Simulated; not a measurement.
# Photoemission and inverse photoemission of Li₂O

Li₂O in the cubic space group Fm3̄m, a = 4.610 Å. A PBEsol calculation by the program (a plane-wave cutoff of 420 eV and 10 × 10 × 10 k-points); the density of states was taken on 18 × 18 × 18 k-points. Each shell's density of states is weighted with its atomic cross section and its angular factor (unpolarised light, analyser at 90°) and broadened (Gaussian of 0.45 eV, Lorentzian of 0.2 eV growing by 0.05 eV per eV of depth). The inverse spectrum is the broadened density of empty states without matrix elements.

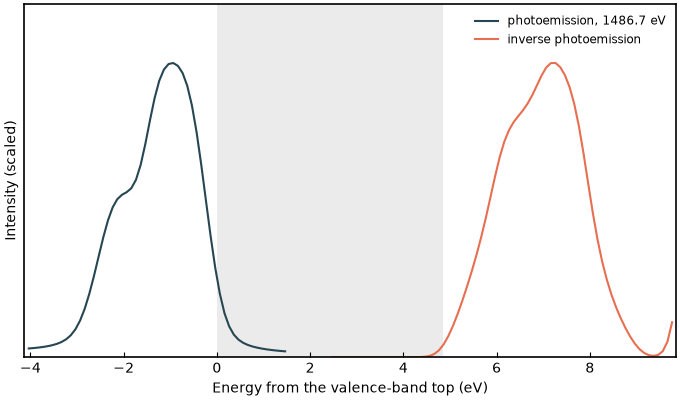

The levels leave a gap of 4.8 eV (shaded). Read at a tenth of each curve's maximum in the plot, the two spectra stand 4.8 eV apart: broadening carries the photoemission edge 0.3 eV into the gap and the inverse spectrum sets in 0.2 eV above the lowest empty state, since few states lie there. By the density of states the highest filled states are almost purely O 2p (96 %).

PBEsol as a rule gives too small a gap.

Measured cost: 2.2 s on 4 threads of Arm Neoverse N1, shared host (SCF, bands and DOS, PBEsol, Li2O, 3 atoms, k-mesh 10×10×10, cutoff 420 eV, dense mesh 18×18×18).
